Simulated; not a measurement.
# Neighbours in MgAu, shell by shell

MgAu (space group Pm3̄m, No. 221); a = 3.208 Å. This is the relaxed structure, by PBEsol with D3(BJ) dispersion.

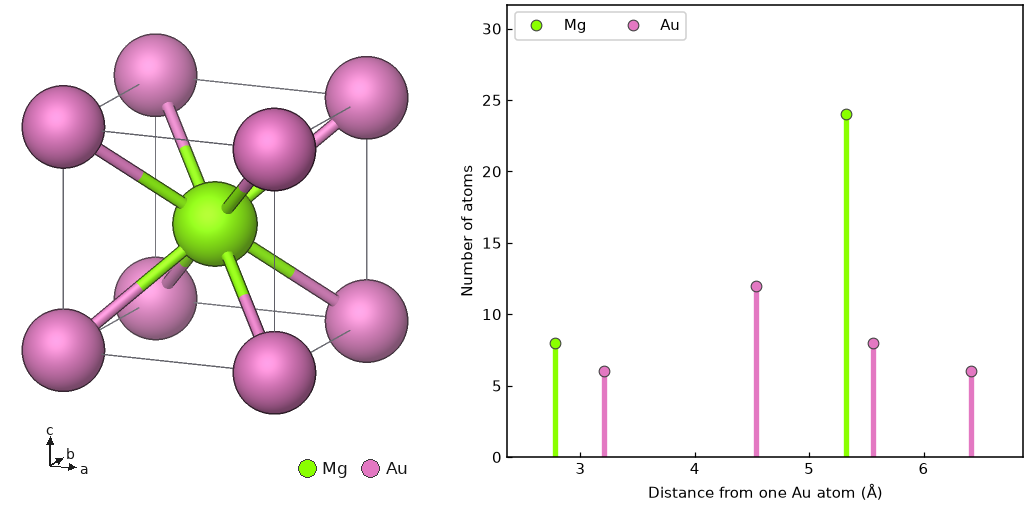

Counting outward from one Au, the atoms come in shells: 8 Mg at 2.78 Å, 6 Au at 3.21 Å, 12 Au at 4.54 Å and 24 Mg at 5.32 Å. A pair distribution function has its peaks at these distances, each broadened by the atoms' motion. The nearest other Au atoms lie 3.21 Å away, 1.15 times as far as the first shell.

| distance (Å) | element | atoms |
| --- | --- | --- |
| 2.778 | Mg | 8 |
| 3.208 | Au | 6 |
| 4.536 | Au | 12 |
| 5.319 | Mg | 24 |
| 5.556 | Au | 8 |
| 6.415 | Au | 6 |

Cost of the run (cell relaxation, PBEsol+D3(BJ), MgAu, 2 atoms, k-mesh 12×12×12, cutoff 420 eV): 3.5 s of wall time on 4 threads of Arm Neoverse V2, shared host.
